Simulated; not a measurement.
# Ionisation of Li: one atom, several choices of functional

How much does the choice of functional matter for taking an electron from Li? Both Li ([He] 2s1) and Li⁺ ([He]) are run for each choice.

Program: a radial shooting solver on a logarithmic mesh, Libxc functionals. Level of theory: non-relativistic Kohn-Sham, spin-polarised, spherical densities, point nucleus; open shells are filled with parallel spins first. These are calculated values, not measurements, unless marked.

4 further runs of the same task are left out: 2 that didn't finish, 2 set aside as unsound or not needed.

## Step 1: Starting point

- element: lithium (Z = 3)
- charge: 0
- electrons: 3
- configuration: [He] 2s1
- ion: Li⁺, [He]
- choices: HCTH/407; LDA (Slater exchange, Perdew-Zunger correlation); LDA (Slater exchange, VWN5 correlation); BLYP; BP86

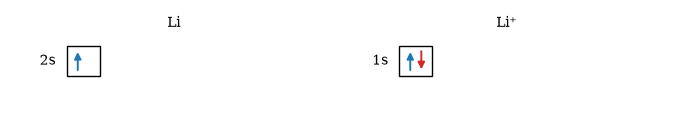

Outer shells as boxes.

## Step 2: HCTH/407: Li

The run's settings:

```text
Z 3
configuration [He] 2s1
relativity non-relativistic
functional hcth_407
spin polarised
nucleus point
```

## Step 3: HCTH/407: Li⁺

The run's settings:

```text
Z 3
configuration [He]
relativity non-relativistic
functional hcth_407
spin polarised
nucleus point
```

## Step 4: LDA (Slater exchange, Perdew-Zunger correlation): Li

The run's settings:

```text
Z 3
configuration [He] 2s1
relativity non-relativistic
functional lda,pz
spin polarised
nucleus point
```

## Step 5: LDA (Slater exchange, Perdew-Zunger correlation): Li⁺

The run's settings:

```text
Z 3
configuration [He]
relativity non-relativistic
functional lda,pz
spin polarised
nucleus point
```

## Step 6: LDA (Slater exchange, VWN5 correlation): Li

The run's settings:

```text
Z 3
configuration [He] 2s1
relativity non-relativistic
functional lda,vwn5
spin polarised
nucleus point
```

## Step 7: LDA (Slater exchange, VWN5 correlation): Li⁺

The run's settings:

```text
Z 3
configuration [He]
relativity non-relativistic
functional lda,vwn5
spin polarised
nucleus point
```

## Step 8: BLYP: Li

The run's settings:

```text
Z 3
configuration [He] 2s1
relativity non-relativistic
functional b88,lyp
spin polarised
nucleus point
```

## Step 9: BLYP: Li⁺

The run's settings:

```text
Z 3
configuration [He]
relativity non-relativistic
functional b88,lyp
spin polarised
nucleus point
```

## Step 10: BP86: Li

The run's settings:

```text
Z 3
configuration [He] 2s1
relativity non-relativistic
functional b88,p86
spin polarised
nucleus point
```

## Step 11: BP86: Li⁺

The run's settings:

```text
Z 3
configuration [He]
relativity non-relativistic
functional b88,p86
spin polarised
nucleus point
```

**Question.** What will these runs give? Wanted: for each run, functional; E(Li); Δ-SCF; −ε(HOMO); <r> HOMO; error.

The runs gave:

```
                                      functional  E(Li) (hartree)  Δ-SCF (eV)  −ε(HOMO) (eV)  <r> HOMO (bohr)  error (eV)
                                        HCTH/407         -7.49528       5.600          3.322            3.810       +0.21
LDA (Slater exchange, Perdew-Zunger correlation)         -7.34266       5.472          3.165            3.823       +0.08
         LDA (Slater exchange, VWN5 correlation)         -7.34396       5.473          3.165            3.822       +0.08
                                            BLYP         -7.48267       5.530          3.030            3.769       +0.14
                                            BP86         -7.48098       5.565          3.272            3.794       +0.17
```

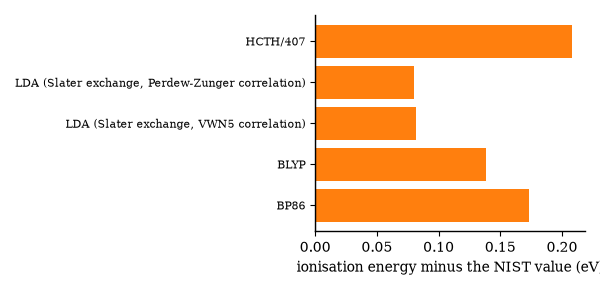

Each choice against the tabulated value.

In words: The NIST Atomic Spectra Database lists 5.392 eV (measured). The smallest miss is that of LDA (Slater exchange, Perdew-Zunger correlation) (+0.08 eV), the largest that of HCTH/407 (+0.21 eV). The ionisation energies span 0.13 eV, the total energies of Li 4.15 eV: most of the change in the total cancels in the difference.

**Sources of the measured values.**

NIST Atomic Spectra Database reports: ionisation energy of Li 5.39171 eV.

Cost: 10 timed runs behind this needed 0.03 to 0.15 s of wall time each (median 0.04 s), on one thread (processor not recorded).
